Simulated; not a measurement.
# The crystal structure of ZrPbO₃

ZrPbO₃, cubic, space group Pm3̄m (No. 221), a = 4.141 Å. The picture shows the structure after relaxing cell and atoms with PBEsol.

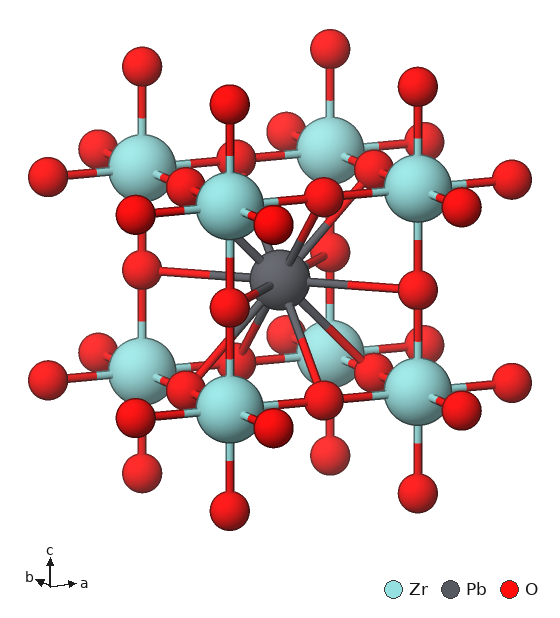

Atoms beyond the cell are drawn where they complete the neighbours of those inside.

Around each Zr lie six O, at the corners of a regular octahedron, 2.07 Å away. Each Pb has twelve O neighbours, 2.93 Å away, at the corners of a regular cuboctahedron. The ZrO₆ octahedra share corners with one another. The PbO₁₂ cuboctahedra share faces and corners with one another. Each O is bound to four Pb and two Zr. Taken together, the bonds run through the whole crystal in three dimensions.

With 1 formula unit in a cell of 71.0 Å³ the density is 8.10 g/cm³.

Run time: 3.2 s on 4 threads of Intel Xeon Platinum 8259CL at 2.50GHz (Skylake/Cascade Lake), shared host (cell relaxation, PBEsol, ZrPbO3, 5 atoms, k-mesh 8×8×8, cutoff 420 eV).
